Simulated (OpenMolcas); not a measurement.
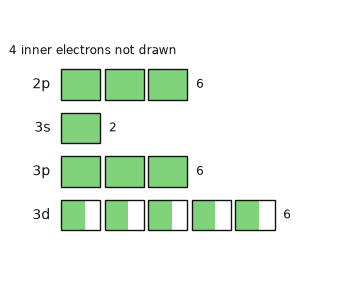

The outer shells of the leading configuration of the lowest level: a box for each of the 2l + 1 orbitals, shaded by the share of the shell that is filled, with the electron count at the right.

# Co³⁺: multiconfigurational calculation (part 1 of 2)

- system: Co³⁺, among 6 point charges of −2 e at 1.93 Å, octahedron (Oh), whose field is part of the energies.
- method: state-averaged CASSCF, active space 6 electrons in the shell 3d, basis ANO-RCC-VDZP, DKH2 scalar Hamiltonian, spin-orbit coupling by RASSI with atomic mean-field integrals (OpenMolcas)

Input:
```
&GATEWAY
Coord
1

Co 0.0 0.0 0.0
Basis=ANO-RCC-VDZP
Group=XYZ
NoMove
AngMom=0.0 0.0 0.0
AMFI
XField
3 Angstrom 0
1.930000 0.000000 0.000000 -2.000000
0.000000 1.930000 0.000000 -2.000000
0.000000 0.000000 1.930000 -2.000000
&SEWARD
&RASSCF
FileOrb=start.orb
Symmetry=1
Spin=5
nActEl=6 0 0
Inactive=3 6
Ras2=5 0
CIRoot=5 5 1
SDav=5
CIMx=300
Iter=120 100
PrWF=0.3
OrbListing=Nothing
MaxOrb=0
>>> COPY $Project.JobIph JOB001
&RASSCF
FileOrb=start.orb
Symmetry=1
Spin=3
nActEl=6 0 0
Inactive=3 6
Ras2=5 0
CIRoot=45 45 1
SDav=45
CIMx=300
Iter=120 100
PrWF=0.3
OrbListing=Nothing
MaxOrb=0
>>> COPY $Project.JobIph JOB002
&RASSCF
FileOrb=start.orb
Symmetry=1
Spin=1
nActEl=6 0 0
Inactive=3 6
Ras2=5 0
CIRoot=50 50 1
SDav=50
CIMx=300
Iter=120 100
PrWF=0.3
OrbListing=Nothing
MaxOrb=0
>>> COPY $Project.JobIph JOB003
&RASSI
NrOfJobIphs=3 5 45 50
1 2 3 4 5
1 2 3 4 5 6 7 8 9 10 11 12 13 14 15 16 17 18 19 20 21 22 23 24 25 26 27
28 29 30 31 32 33 34 35 36 37 38 39 40 41 42 43 44 45
1 2 3 4 5 6 7 8 9 10 11 12 13 14 15 16 17 18 19 20 21 22 23 24 25 26 27
28 29 30 31 32 33 34 35 36 37 38 39 40 41 42 43 44 45 46 47 48 49 50
IphNames
JOB001
JOB002
JOB003
EJob
SpinOrbit
DIPRint=1.0
SOCoupling=1000.0
Subsets=2
Property=9
'ANGMOM' 1 'ANGMOM' 2 'ANGMOM' 3 'MLTPL  1' 1 'MLTPL  1' 2 'MLTPL  1' 3
'AMFI' 1 'AMFI' 2 'AMFI' 3
SOProperty=3
'ANGMOM' 1 'ANGMOM' 2 'ANGMOM' 3
```

The file start.orb holds starting orbitals from an earlier step. A driver script formed the levels outside the program, from RASSI's spin-orbit matrix and the active-space energies, averaged over the components of each term or state.

Launched with:
```bash
OMP_NUM_THREADS=1 MOLCAS_MEM=1689 MOLCAS_PROJECT=a pymolcas a.inp > a.log  # once for each step of the input, in one work folder
```

The program's output (extracts):
```
--- SEWARD ---
Basis set label: CO.ANO-RCC...5S4P2D1F.

      Electronic valence basis set:
      ------------------
      Associated Effective Charge  27.000000 au
      Associated Actual Charge     27.000000 au
      Nuclear Model: Point charge

      Shell  nPrim  nBasis  Cartesian Spherical Contaminant
         s      21       5        X
         p      15       4        X
         d      10       2                 X
         f       6       1                 X
                  Relativistic Douglas-Kroll-Hess integrals:
                    - DKH order of Hamiltonian: 2
                    - DKH order of Properties : 0
                  Atomic mean-field integrals
--- RASSCF ---
Wave function specifications:
      -----------------------------

      Number of closed shell electrons          18
      Number of electrons in active shells       6
      Max number of holes in RAS1 space          0
      Max nr of electrons in RAS3 space          0
      Number of inactive orbitals                9
      Number of active orbitals                  5
      Number of secondary orbitals              20
      Spin quantum number                      2.0
      State symmetry                             1
Orbital specifications:
      -----------------------

      Symmetry species                           1   2
                                                ag  au
      Frozen orbitals                            0   0
      Inactive orbitals                          3   6
      Active orbitals                            5   0
      RAS1 orbitals                              0   0
      RAS2 orbitals                              5   0
      RAS3 orbitals                              0   0
      Secondary orbitals                         7  13
      Deleted orbitals                           0   0
      Number of basis functions                 15  19
      Number of CSFs                             5
      Number of root(s) required                 5
      Iter CI   SX   CI       RASSCF       Energy    max ROT     max BLB   max BLB  Level Ln srch  Step   QN
          iter iter root      energy       change     param      element    value   shift minimum  type update
 Nr of preliminary CI iterations:   1
      Total energies have been shifted. Add                -1000.00 au
        1   1    5    0  -399.38995597    0.00E+00  -1.57E-01*   6  13 1  5.08E-01*  0.37   0.00    SX    NO
        2   1    5    0  -399.68929934   -2.99E-01* -3.22E-02    6  12 2  2.92E-01*  0.79   0.00    SX    NO
        3   1    5    0  -399.71680415   -2.75E-02* -1.47E-02    6  13 1  4.31E-02*  0.66   0.00    SX    NO
        4   1    5    0  -399.71891146   -2.11E-03*  3.49E-03    4  10 2  2.55E-02*  0.70   0.00    SX    NO
        5   1    5    0  -399.71914245   -2.31E-04* -1.18E-03    6  12 2 -4.92E-03*  0.69   0.78    QN   YES
        6   1    4    0  -399.71916808   -2.56E-05*  2.65E-04    8  15 1  7.13E-04*  0.69   1.06    QN   YES
        7   1    4    0  -399.71916864   -5.66E-07*  8.00E-05    6  12 2  1.57E-04*  0.69   1.29    QN   YES
        8   1    3    0  -399.71916868   -4.22E-08* -7.14E-06    5  12 1 -1.96E-05   0.69   1.04    QN   YES
        9   1    3    0  -399.71916869   -6.05E-10   2.81E-06    4  10 2 -7.00E-06   0.69   1.39    QN   YES
      Convergence after  9 iterations
       10   1    3    0  -399.71916869   -6.71E-11   2.81E-06    6   9 2  6.64E-07   0.69   1.39    QN   YES
      Natural orbitals and occupation numbers for root  1
      sym 1:   2.000000   1.000000   1.000000   1.000000   1.000000
      Natural orbitals and occupation numbers for root  2
      sym 1:   1.000000   1.000000   1.000000   2.000000   1.000000
      Natural orbitals and occupation numbers for root  3
      sym 1:   1.000000   2.000000   1.000000   1.000000   1.000000
::    RASSCF root number  1 Total energy:  -1399.72736559
::    RASSCF root number  2 Total energy:  -1399.72736559
::    RASSCF root number  3 Total energy:  -1399.72736559
::    RASSCF root number  4 Total energy:  -1399.70687332
::    RASSCF root number  5 Total energy:  -1399.70687332
--- RASSCF ---
Wave function specifications:
      -----------------------------

      Number of closed shell electrons          18
      Number of electrons in active shells       6
      Max number of holes in RAS1 space          0
      Max nr of electrons in RAS3 space          0
      Number of inactive orbitals                9
      Number of active orbitals                  5
      Number of secondary orbitals              20
      Spin quantum number                      1.0
      State symmetry                             1
Orbital specifications:
      -----------------------

      Symmetry species                           1   2
                                                ag  au
      Frozen orbitals                            0   0
      Inactive orbitals                          3   6
      Active orbitals                            5   0
      RAS1 orbitals                              0   0
      RAS2 orbitals                              5   0
      RAS3 orbitals                              0   0
      Secondary orbitals                         7  13
      Deleted orbitals                           0   0
      Number of basis functions                 15  19
      Number of CSFs                            45
      Number of root(s) required                45
      Iter CI   SX   CI       RASSCF       Energy    max ROT     max BLB   max BLB  Level Ln srch  Step   QN
          iter iter root      energy       change     param      element    value   shift minimum  type update
 Nr of preliminary CI iterations:   1
      Total energies have been shifted. Add                -1000.00 au
        1   1    3    0  -399.54011461    0.00E+00   7.40E-03    8  15 1 -2.18E-02*  0.69   0.00    SX    NO
        2   1    5    0  -399.54085554   -7.41E-04*  1.21E-03    4  10 2 -1.54E-02*  0.67   0.00    SX    NO
        3   1    4    0  -399.54092477   -6.92E-05* -7.04E-04    8  15 1 -2.07E-03*  0.67   0.00    SX    NO
        4   1    4    0  -399.54093162   -6.85E-06*  1.16E-04    4  10 2 -1.49E-03*  0.67   0.00    SX    NO
        5   1    4    0  -399.54093231   -6.91E-07*  5.29E-05    8  15 1 -2.03E-04*  0.67   0.84    QN   YES
        6   1    3    0  -399.54093239   -7.73E-08*  9.76E-06    4   7 2  2.61E-05   0.67   1.15    QN   YES
        7   1    3    0  -399.54093239   -2.45E-09  -5.97E-07    4  10 2 -3.54E-06   0.67   1.04    QN   YES
      Convergence after  7 iterations
        8   1    3    0  -399.54093239   -2.00E-11  -5.97E-07    8  15 1  9.26E-07   0.67   1.04    QN   YES
      Natural orbitals and occupation numbers for root  1
      sym 1:   1.808194   1.286536   0.838773   1.640244   0.426253
      Natural orbitals and occupation numbers for root  2
      sym 1:   1.808698   1.624509   0.818561   1.302243   0.445989
      Natural orbitals and occupation numbers for root  3
      sym 1:   1.179686   1.745390   0.296305   1.804894   0.973725
::    RASSCF root number  1 Total energy:  -1399.61837184
::    RASSCF root number  2 Total energy:  -1399.61837184
::    RASSCF root number  3 Total energy:  -1399.61837184
::    RASSCF root number  4 Total energy:  -1399.61137618
::    RASSCF root number  5 Total energy:  -1399.61137618
::    RASSCF root number  6 Total energy:  -1399.61137618
::    RASSCF root number  7 Total energy:  -1399.60449997
::    RASSCF root number  8 Total energy:  -1399.60449997
::    RASSCF root number  9 Total energy:  -1399.60449997
::    RASSCF root number 10 Total energy:  -1399.59804311
::    RASSCF root number 11 Total energy:  -1399.59804311
::    RASSCF root number 12 Total energy:  -1399.59132025
::    RASSCF root number 13 Total energy:  -1399.59132025
::    RASSCF root number 14 Total energy:  -1399.59132025
::    RASSCF root number 15 Total energy:  -1399.58736419
::    RASSCF root number 16 Total energy:  -1399.58736419
::    RASSCF root number 17 Total energy:  -1399.58736419
::    RASSCF root number 18 Total energy:  -1399.57989463
::    RASSCF root number 19 Total energy:  -1399.57917573
::    RASSCF root number 20 Total energy:  -1399.57917573
::    RASSCF root number 21 Total energy:  -1399.57917573
::    RASSCF root number 22 Total energy:  -1399.57741844
::    RASSCF root number 23 Total energy:  -1399.57741844
::    RASSCF root number 24 Total energy:  -1399.57741844
::    RASSCF root number 25 Total energy:  -1399.57012271
::    RASSCF root number 26 Total energy:  -1399.57012271
::    RASSCF root number 27 Total energy:  -1399.56208583
::    RASSCF root number 28 Total energy:  -1399.55915219
::    RASSCF root number 29 Total energy:  -1399.55915219
::    RASSCF root number 30 Total energy:  -1399.55915219
--- RASSCF ---
Wave function specifications:
      -----------------------------

      Number of closed shell electrons          18
      Number of electrons in active shells       6
      Max number of holes in RAS1 space          0
      Max nr of electrons in RAS3 space          0
      Number of inactive orbitals                9
      Number of active orbitals                  5
      Number of secondary orbitals              20
      Spin quantum number                      0.0
      State symmetry                             1
Orbital specifications:
      -----------------------

      Symmetry species                           1   2
                                                ag  au
      Frozen orbitals                            0   0
      Inactive orbitals                          3   6
      Active orbitals                            5   0
      RAS1 orbitals                              0   0
      RAS2 orbitals                              5   0
      RAS3 orbitals                              0   0
      Secondary orbitals                         7  13
      Deleted orbitals                           0   0
      Number of basis functions                 15  19
      Number of CSFs                            50
      Number of root(s) required                50
      Iter CI   SX   CI       RASSCF       Energy    max ROT     max BLB   max BLB  Level Ln srch  Step   QN
          iter iter root      energy       change     param      element    value   shift minimum  type update
 Nr of preliminary CI iterations:   1
      Total energies have been shifted. Add                -1000.00 au
        1   1    3    0  -399.45222246    0.00E+00   3.44E-03    6  13 1 -1.01E-02*  0.67   0.00    SX    NO
        2   1    5    0  -399.45240639   -1.84E-04*  6.08E-04    4  10 2 -7.74E-03*  0.66   0.00    SX    NO
        3   1    4    0  -399.45242399   -1.76E-05* -3.39E-04    6  13 1 -9.96E-04*  0.66   0.00    SX    NO
        4   1    4    0  -399.45242577   -1.78E-06* -5.99E-05    4  10 2 -7.66E-04*  0.66   0.00    SX    NO
        5   1    4    0  -399.45242595   -1.86E-07* -2.78E-05    6  13 1 -1.02E-04*  0.66   0.82    QN   YES
        6   1    3    0  -399.45242598   -2.16E-08* -5.61E-06    4   7 2  1.41E-05   0.66   1.13    QN   YES
        7   1    2    0  -399.45242598   -6.46E-10   3.87E-07    4  10 2 -2.89E-06   0.66   1.07    QN   YES
      Convergence after  7 iterations
        8   1    2    0  -399.45242598   -8.64E-12   3.87E-07    6  13 1  3.64E-07   0.66   1.07    QN   YES
      Natural orbitals and occupation numbers for root  1
      sym 1:   1.895330   1.895330   0.157005   1.895330   0.157005
      Natural orbitals and occupation numbers for root  2
      sym 1:   1.929034   1.250329   0.769274   1.680751   0.370612
      Natural orbitals and occupation numbers for root  3
      sym 1:   1.757899   1.172341   0.841335   1.929870   0.298556
::    RASSCF root number  1 Total energy:  -1399.57454771
::    RASSCF root number  2 Total energy:  -1399.56375307
::    RASSCF root number  3 Total energy:  -1399.56375307
::    RASSCF root number  4 Total energy:  -1399.56375307
::    RASSCF root number  5 Total energy:  -1399.55317754
::    RASSCF root number  6 Total energy:  -1399.55317754
::    RASSCF root number  7 Total energy:  -1399.55317754
::    RASSCF root number  8 Total energy:  -1399.54429271
::    RASSCF root number  9 Total energy:  -1399.54429271
::    RASSCF root number 10 Total energy:  -1399.54071137
::    RASSCF root number 11 Total energy:  -1399.53866611
::    RASSCF root number 12 Total energy:  -1399.53776252
::    RASSCF root number 13 Total energy:  -1399.53776252
::    RASSCF root number 14 Total energy:  -1399.53776252
::    RASSCF root number 15 Total energy:  -1399.53566516
::    RASSCF root number 16 Total energy:  -1399.53566516
::    RASSCF root number 17 Total energy:  -1399.53566516
::    RASSCF root number 18 Total energy:  -1399.52786406
::    RASSCF root number 19 Total energy:  -1399.52786406
::    RASSCF root number 20 Total energy:  -1399.52076362
::    RASSCF root number 21 Total energy:  -1399.52076362
::    RASSCF root number 22 Total energy:  -1399.52076362
::    RASSCF root number 23 Total energy:  -1399.49959362
::    RASSCF root number 24 Total energy:  -1399.49707772
::    RASSCF root number 25 Total energy:  -1399.49707772
::    RASSCF root number 26 Total energy:  -1399.49707772
::    RASSCF root number 27 Total energy:  -1399.47917498
::    RASSCF root number 28 Total energy:  -1399.47917498
::    RASSCF root number 29 Total energy:  -1399.45678826
::    RASSCF root number 30 Total energy:  -1399.45278582
```

(Continued in part 2.) Outcome of the run: converged.

A run of the OpenMolcas calculation behind this needed 30 s of wall time on one thread of Intel Xeon at 2.8 GHz (Skylake/Cascade Lake). The host was shared with other jobs, which can slow a run.
